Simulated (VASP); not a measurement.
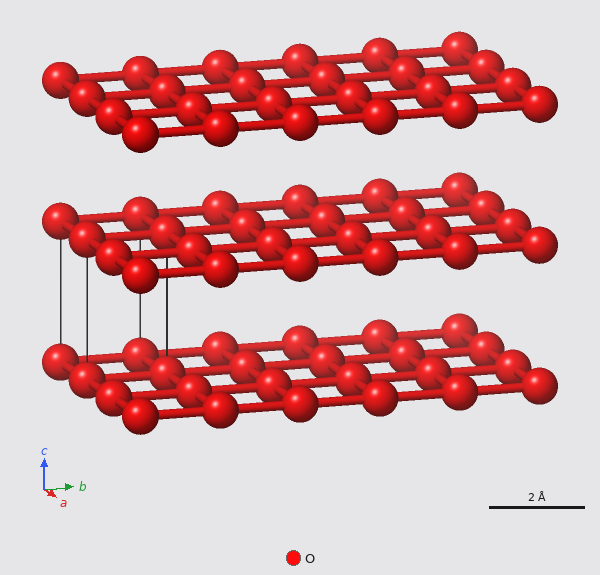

Figure 1. The input geometry (ball-and-stick view of the cell of the calculation, repeated 3 × 5 × 2, seen slightly off an axis).

Geometry relaxation, with input and output: O (part 1 of 2)

- system: O (P4/mmm, 1 atom in the cell)
- method: Kohn-Sham DFT of a periodic cell, PBEsol, VASP PAW PBE potentials, recommended, no spin polarisation (VASP 6.6.1)

The structure derives from a Materials Project entry.

### INCAR
```
PREC = Accurate ; ENCUT = 600
EDIFF = 1E-6 ; ISMEAR = -1
SIGMA = 0.1 ; LREAL = F
LASPH = T ; NELM = 100
ALGO = Fast ; ISIF = 3
LWAVE = F ; LCHARG = F
GGA = PS ; IBRION = 2
NSW = 60 ; EDIFFG = -0.02
```

### KPOINTS
```
Automatic mesh
0
Gamma
  11 11 7
```

### POSCAR
```
O
1.0
    1.7755900000      0.0000000000      0.0000000000
    0.0000000000      1.7755900000      0.0000000000
    0.0000000000      0.0000000000      3.0530500000
O
1
Direct
    0.0000000000      0.0000000000      0.0000000000
```

Launched with:
```bash
cat potpaw_PBE.64/O/POTCAR > POTCAR
mpirun -np 1 vasp_std > vasp.out
```

### OSZICAR
```
N       E                     dE             d eps       ncg     rms          rms(c)
DAV:   1     0.683236906099E+01    0.68324E+01   -0.37869E+03  1260   0.904E+02
DAV:   2    -0.379809564635E+01   -0.10630E+02   -0.10163E+02  1407   0.105E+02
DAV:   3    -0.384082597428E+01   -0.42730E-01   -0.42658E-01  1351   0.778E+00
DAV:   4    -0.384086221719E+01   -0.36243E-04   -0.36243E-04  1491   0.233E-01
DAV:   5    -0.384086225988E+01   -0.42695E-07   -0.42578E-07  1477   0.646E-03    0.328E+00
RMM:   6    -0.375398523760E+01    0.86877E-01   -0.21857E-02  1176   0.164E+00    0.164E+00
RMM:   7    -0.373099019722E+01    0.22995E-01   -0.25456E-02  1176   0.193E+00    0.132E-01
RMM:   8    -0.373116748694E+01   -0.17729E-03   -0.14624E-03  1176   0.501E-01    0.970E-02
RMM:   9    -0.373118409312E+01   -0.16606E-04   -0.34098E-04  1176   0.244E-01    0.502E-02
RMM:  10    -0.373116358101E+01    0.20512E-04   -0.36248E-05  1176   0.730E-02    0.178E-03
RMM:  11    -0.373116402841E+01   -0.44740E-06   -0.29204E-06   871   0.225E-02
   1 F= -.37311640E+01 E0= -.37197743E+01  d E =-.373116E+01
       N       E                     dE             d eps       ncg     rms          rms(c)
DAV:   1    -0.373307679480E+01   -0.19132E-02   -0.49051E-02  1267   0.235E+00    0.282E-01
RMM:   2    -0.373158590863E+01    0.14909E-02   -0.13963E-03  1176   0.406E-01    0.107E-01
RMM:   3    -0.373138600838E+01    0.19990E-03   -0.64783E-04  1176   0.301E-01    0.110E-02
RMM:   4    -0.373138404060E+01    0.19678E-05   -0.24987E-05  1176   0.658E-02    0.364E-03
RMM:   5    -0.373138393769E+01    0.10291E-06   -0.27896E-06   888   0.224E-02
   2 F= -.37313839E+01 E0= -.37199312E+01  d E =-.219909E-03
       N       E                     dE             d eps       ncg     rms          rms(c)
DAV:   1    -0.373179321495E+01   -0.40917E-03   -0.11675E-02  1176   0.115E+00    0.137E-01
RMM:   2    -0.373143834368E+01    0.35487E-03   -0.33599E-04  1176   0.199E-01    0.522E-02
RMM:   3    -0.373139100096E+01    0.47343E-04   -0.15402E-04  1176   0.147E-01    0.534E-03
RMM:   4    -0.373139042157E+01    0.57940E-06   -0.58266E-06  1161   0.319E-02
   3 F= -.37313904E+01 E0= -.37199072E+01  d E =-.226393E-03
       N       E                     dE             d eps       ncg     rms          rms(c)
DAV:   1    -0.373181235911E+01   -0.42136E-03   -0.11103E-02  1176   0.107E+00    0.113E-01
RMM:   2    -0.373154379694E+01    0.26856E-03   -0.18661E-04  1176   0.149E-01    0.437E-02
RMM:   3    -0.373149859909E+01    0.45198E-04   -0.10100E-04  1176   0.115E-01    0.735E-03
RMM:   4    -0.373149818569E+01    0.41340E-06   -0.53147E-06  1170   0.300E-02
   4 F= -.37314982E+01 E0= -.37200000E+01  d E =-.107764E-03
       N       E                     dE             d eps       ncg     rms          rms(c)
DAV:   1    -0.373460725581E+01   -0.31087E-02   -0.99058E-02  1176   0.320E+00    0.338E-01
RMM:   2    -0.373219769871E+01    0.24096E-02   -0.16668E-03  1176   0.445E-01    0.130E-01
RMM:   3    -0.373179462759E+01    0.40307E-03   -0.90225E-04  1176   0.344E-01    0.219E-02
RMM:   4    -0.373179255998E+01    0.20676E-05   -0.44774E-05  1176   0.871E-02    0.789E-03
RMM:   5    -0.373179112186E+01    0.14381E-05   -0.49053E-06  1056   0.270E-02    0.379E-03
RMM:   6    -0.373179103433E+01    0.87528E-07   -0.21969E-06   898   0.180E-02
   5 F= -.37317910E+01 E0= -.37202509E+01  d E =-.400613E-03
       N       E                     dE             d eps       ncg     rms          rms(c)
DAV:   1    -0.374341976862E+01   -0.11629E-01   -0.39203E-01  1176   0.635E+00    0.674E-01
RMM:   2    -0.373384734431E+01    0.95724E-02   -0.66026E-03  1176   0.886E-01    0.258E-01
RMM:   3    -0.373226395796E+01    0.15834E-02   -0.35532E-03  1176   0.682E-01    0.438E-02
RMM:   4    -0.373225479446E+01    0.91635E-05   -0.15528E-04  1176   0.163E-01    0.119E-02
RMM:   5    -0.373225401188E+01    0.78258E-06   -0.17129E-05  1176   0.552E-02    0.789E-03
RMM:   6    -0.373225341155E+01    0.60033E-06   -0.89240E-06  1175   0.357E-02
   6 F= -.37322534E+01 E0= -.37206230E+01  d E =-.862990E-03
       N       E                     dE             d eps       ncg     rms          rms(c)
DAV:   1    -0.377671965349E+01   -0.44466E-01   -0.15165E+00  1176   0.124E+01    0.134E+00
RMM:   2    -0.373890617128E+01    0.37813E-01   -0.25952E-02  1176   0.175E+00    0.504E-01
RMM:   3    -0.373279262146E+01    0.61135E-02   -0.13817E-02  1176   0.134E+00    0.887E-02
RMM:   4    -0.373275869101E+01    0.33930E-04   -0.50107E-04  1176   0.297E-01    0.290E-02
RMM:   5    -0.373277310870E+01   -0.14418E-04   -0.95287E-05  1176   0.140E-01    0.165E-02
RMM:   6    -0.373276713133E+01    0.59774E-05   -0.25794E-05  1176   0.609E-02    0.715E-03
RMM:   7    -0.373276688860E+01    0.24274E-06   -0.11071E-06   855   0.156E-02
   7 F= -.37327669E+01 E0= -.37209482E+01  d E =-.137647E-02
       N       E                     dE             d eps       ncg     rms          rms(c)
DAV:   1    -0.373487294183E+01   -0.21058E-02   -0.86110E-02  1176   0.305E+00    0.258E-01
RMM:   2    -0.373358414620E+01    0.12888E-02   -0.71456E-04  1176   0.308E-01    0.103E-01
RMM:   3    -0.373328484006E+01    0.29931E-03   -0.31016E-04  1176   0.195E-01    0.238E-02
RMM:   4    -0.373328350572E+01    0.13343E-05   -0.21685E-05  1176   0.629E-02    0.771E-03
RMM:   5    -0.373328298834E+01    0.51739E-06   -0.15312E-06   898   0.164E-02
   8 F= -.37332830E+01 E0= -.37214926E+01  d E =-.516100E-03
       N       E                     dE             d eps       ncg     rms          rms(c)
DAV:   1    -0.373614814298E+01   -0.28646E-02   -0.14405E-01  1176   0.395E+00    0.335E-01
RMM:   2    -0.373398366131E+01    0.21645E-02   -0.11956E-03  1176   0.399E-01    0.134E-01
RMM:   3    -0.373348298732E+01    0.50067E-03   -0.51082E-04  1176   0.250E-01    0.308E-02
RMM:   4    -0.373348076781E+01    0.22195E-05   -0.35915E-05  1176   0.811E-02    0.948E-03
RMM:   5    -0.373348015101E+01    0.61680E-06   -0.23068E-06   919   0.205E-02
   9 F= -.37334802E+01 E0= -.37217365E+01  d E =-.713262E-03
       N       E                     dE             d eps       ncg     rms          rms(c)
DAV:   1    -0.373351368974E+01   -0.32922E-04   -0.16078E-03  1281   0.416E-01    0.342E-02
RMM:   2    -0.373349017579E+01    0.23514E-04   -0.12672E-05  1176   0.413E-02    0.139E-02
RMM:   3    -0.373348469222E+01    0.54836E-05   -0.60553E-06  1173   0.273E-02    0.324E-03
RMM:   4    -0.373348475907E+01   -0.66851E-07   -0.42947E-07   778   0.869E-03
  10 F= -.37334848E+01 E0= -.37217336E+01  d E =-.717870E-03
       N       E                     dE             d eps       ncg     rms          rms(c)
DAV:   1    -0.373350502394E+01   -0.20332E-04   -0.11295E-03  1190   0.350E-01    0.292E-02
RMM:   2    -0.373348810013E+01    0.16924E-04   -0.93577E-06  1176   0.353E-02    0.119E-02
RMM:   3    -0.373348408617E+01    0.40140E-05   -0.41970E-06  1165   0.226E-02    0.276E-03
RMM:   4    -0.373348415408E+01   -0.67912E-07   -0.28837E-07   770   0.720E-03
  11 F= -.37334842E+01 E0= -.37217285E+01  d E =-.717265E-03
```

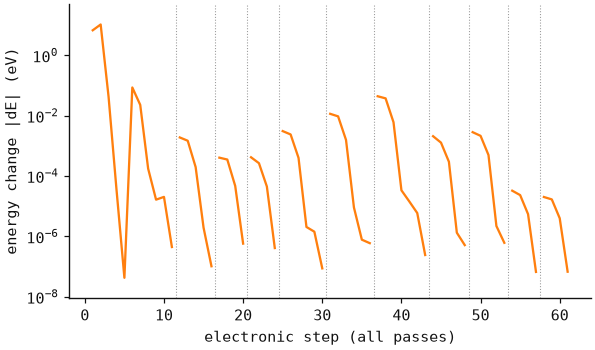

Figure 2. Convergence of the self-consistent field: energy change |dE| against the electronic step. Each stretch between dotted lines is the SCF of one geometry step of a relaxation. The 11 ionic steps take 4 to 11 electronic steps each. The density is held fixed in the first few steps, and dE rises again when its update begins.

### Parts of OUTCAR
```
PREC = Accurate
   ENCUT = 600
   EDIFF = 1E-6
   ISMEAR = -1
   LREAL = F
   LASPH = T
   NELM = 100
   ISIF = 3
   GGA = PS
   IBRION = 2
   NSW = 60
   EDIFFG = -0.02

 ion  position               nearest neighbor table
   1  0.000  0.000  0.000-

  LATTYP: Found a simple tetragonal cell.
 ALAT       =     1.7755900000
 C/A-ratio  =     1.7194566313

  Lattice vectors:

 A1 = (   1.7755900000,   0.0000000000,   0.0000000000)
 A2 = (   0.0000000000,   1.7755900000,   0.0000000000)
 A3 = (   0.0000000000,   0.0000000000,   3.0530500000)

Analysis of symmetry for initial positions (statically):
=====================================================================
 Subroutine PRICEL returns:
 Original cell was already a primitive cell.

 Routine SETGRP: Setting up the symmetry group for a
 simple tetragonal supercell.

 Subroutine GETGRP returns: Found 16 space group operations
 (whereof 16 operations were pure point group operations)
 out of a pool of 16 trial point group operations.

The static configuration has the point symmetry D_4h.

Analysis of symmetry for dynamics (positions and initial velocities):
=====================================================================
 Subroutine PRICEL returns:
 Original cell was already a primitive cell.

 Routine SETGRP: Setting up the symmetry group for a
 simple tetragonal supercell.

 Subroutine GETGRP returns: Found 16 space group operations
 (whereof 16 operations were pure point group operations)
 out of a pool of 16 trial point group operations.

The dynamic configuration has the point symmetry D_4h.

 Subroutine INISYM returns: Found 16 space group operations
 (whereof 16 operations are pure point group operations),
 and found     1 'primitive' translations

----------------------------------------------------------------------------------------

                                     Primitive cell

  volume of cell :       9.6254

  direct lattice vectors                    reciprocal lattice vectors
     1.775590000  0.000000000  0.000000000     0.563193079  0.000000000  0.000000000
     0.000000000  1.775590000  0.000000000     0.000000000  0.563193079  0.000000000
     0.000000000  0.000000000  3.053050000     0.000000000  0.000000000  0.327541311

  length of vectors
     1.775590000  1.775590000  3.053050000     0.563193079  0.563193079  0.327541311

  position of ions in fractional coordinates (direct lattice)
     0.000000000  0.000000000  0.000000000

  ion indices of the primitive-cell ions
   primitive index   ion index
                 1           1

----------------------------------------------------------------------------------------

 KPOINTS: Automatic mesh

Automatic generation of k-mesh.
 Grid dimensions read from file:
 generate k-points for:   11   11    7

 Generating k-lattice:

  Cartesian coordinates                     Fractional coordinates (reciprocal lattice)
     0.051199371  0.000000000  0.000000000     0.090909091  0.000000000  0.000000000
     0.000000000  0.051199371  0.000000000     0.000000000  0.090909091  0.000000000
     0.000000000  0.000000000  0.046791616     0.000000000  0.000000000  0.142857143

  Length of vectors
     0.051199371  0.051199371  0.046791616

  Shift w.r.t. Gamma in fractional coordinates (k-lattice)
     0.000000000  0.000000000  0.000000000

 Subroutine IBZKPT returns following result:
 ===========================================

 Found     84 irreducible k-points:

 Following reciprocal coordinates:
            Coordinates               Weight
  0.000000  0.000000  0.000000      1.000000
  0.090909  0.000000  0.000000      4.000000
  0.181818  0.000000  0.000000      4.000000
  0.272727  0.000000  0.000000      4.000000
  0.363636  0.000000  0.000000      4.000000
  0.454545  0.000000  0.000000      4.000000
  0.090909  0.090909  0.000000      4.000000
  0.181818  0.090909  0.000000      8.000000
  0.272727  0.090909  0.000000      8.000000
  0.363636  0.090909  0.000000      8.000000
  0.454545  0.090909  0.000000      8.000000
  0.181818  0.181818  0.000000      4.000000
  0.272727  0.181818  0.000000      8.000000
  0.363636  0.181818  0.000000      8.000000
  0.454545  0.181818  0.000000      8.000000
  0.272727  0.272727  0.000000      4.000000
  0.363636  0.272727  0.000000      8.000000
  0.454545  0.272727  0.000000      8.000000
  0.363636  0.363636  0.000000      4.000000
  0.454545  0.363636  0.000000      8.000000
  0.454545  0.454545  0.000000      4.000000
  0.000000  0.000000  0.142857      2.000000
  0.090909  0.000000  0.142857      8.000000
  0.181818  0.000000  0.142857      8.000000
 [... further k-points ...]
   k-points           NKPTS =     84   k-points in BZ     NKDIM =     84   number of bands    NBANDS=      7
   number of dos      NEDOS =    301   number of ions     NIONS =      1
   total plane-waves  NPLWV =   4704
   dimension x,y,z NGX =    14 NGY =   14 NGZ =   24
   dimension x,y,z NGXF=    28 NGYF=   28 NGZF=   48
   ions per type =               1
   NGX,Y,Z   is equivalent  to a cutoff of  13.11, 13.11, 13.07 a.u.
   NGXF,Y,Z  is equivalent  to a cutoff of  26.22, 26.22, 26.14 a.u.
 SYSTEM =  unknown system
   PREC   = accura    normal or accurate (medium, high low for compatibility)
   ISTART =      0    job   : 0-new  1-cont  2-samecut
   ICHARG =      2    charge: 1-file 2-atom 10-const
   ISPIN  =      1    spin polarized calculation?
   LNONCOLLINEAR =      F non collinear calculations
   LSORBIT =      F    spin-orbit coupling
   LASPH  =      T    aspherical Exc in radial PAW
   ENCUT  =  600.0 eV  44.10 Ry    6.64 a.u.   3.55  3.55  6.10*2*pi/ulx,y,z
   NELM   =    100;   NELMIN=  2; NELMDL= -5     # of ELM steps
   EDIFF  = 0.1E-05   stopping-criterion for ELM
   LREAL  =      F    real-space projection
   EDIFFG = -.2E-01   stopping-criterion for IOM
   NSW    =     60    number of steps for IOM
   IBRION =      2    ionic relax: 0-MD 1-quasi-New 2-CG
   NFREE  =      1    steps in history (QN), initial steepest desc. (CG)
   ISIF   =      3    stress and relaxation
   ISYM   =      2    0-nonsym 1-usesym 2-fastsym
   POTIM  = 0.5000    time-step for ionic-motion
   TEBEG  =    0.0;   TEEND  =   0.0 temperature during run
   PSTRESS=    0.0 pullay stress
   NELECT =       6.0000    total number of electrons
   NUPDOWN=      -1.0000    fix difference up-down
   EMIN   =  10.00;   EMAX   =-10.00  energy-range for DOS
   EFERMI =   0.00;   METHOD = LEGACY
   ISMEAR =    -1;   SIGMA  =   0.10  broadening in eV -4-tet -1-fermi 0-gaus
   EFERMI_NEDOS =   21; number of points for ismear=-14 and -15
   IALGO  =     68    algorithm
   IMIX   =      4    mixing-type and parameters
     AMIX     =   0.40;   BMIX     =  1.00
     AMIX_MAG =   1.60;   BMIX_MAG =  1.00
  volume/ion in A,a.u.               =       9.63        64.96
  Fermi-wavevector in a.u.,A,eV,Ry     =   1.398467  2.642719 26.609040  1.955709
  Thomas-Fermi vector in A             =   2.521622
   LORBIT       =      0    0 simple, 1 ext, 2 COOP (PROOUT), +10 PAW based schemes
   GGA     = PS    functional components
   LHFCALC =     F    Hartree Fock is set to
   AEXX    =    0.0000 exact exchange contribution
   IVDW    =     0    specifies the selected vdW correction
   LEPSILON=     F    determine dielectric tensor
   LRPA    =     F    only Hartree local field effects (RPA)
 conjugate gradient relaxation of ions
 non-spin polarized calculation
 RMM-DIIS sequential band-by-band and
  energy-cutoff  :      600.00
  volume of cell :        9.63
 maximum number of plane-waves:       333
   NGX =  7   NGY =  7   NGZ = 13

--------------------------------------- Ionic step        1  -------------------------------------------

 number of electron       6.0000005 magnetization

 Free energy of the ion-electron system (eV)
  ---------------------------------------------------
  ext. energy  EPLUGINS =         0.00000000
  ---------------------------------------------------
  free energy    TOTEN  =        -3.73116403 eV

  energy without entropy =       -3.70838450  energy(sigma->0) =       -3.71977426

------------------------ aborting loop because EDIFF is reached ----------------------------------------

  FORCE on cell =-STRESS in cart. coord.  units (eV):
  Direction    XX          YY          ZZ          XY          YZ          ZX
  --------------------------------------------------------------------------------------
  -------------------------------------------------------------------------------------
  Total        0.0380919      0.0380919      0.0673701      0.0000000      0.0000000      0.0000000
  in kB        6.3405075      6.3405075     11.2139490      0.0000000      0.0000000      0.0000000
  external PRESSURE =       7.9649880 kB  Pullay stress =       0.0000000 kB

 VOLUME and BASIS-vectors are now :
```

Time and hardware: the PBEsol cell relaxation behind this took 9.4 s (wall time) on one MPI rank of Intel Xeon 6975P-C (Granite Rapids). The host was shared with other jobs.
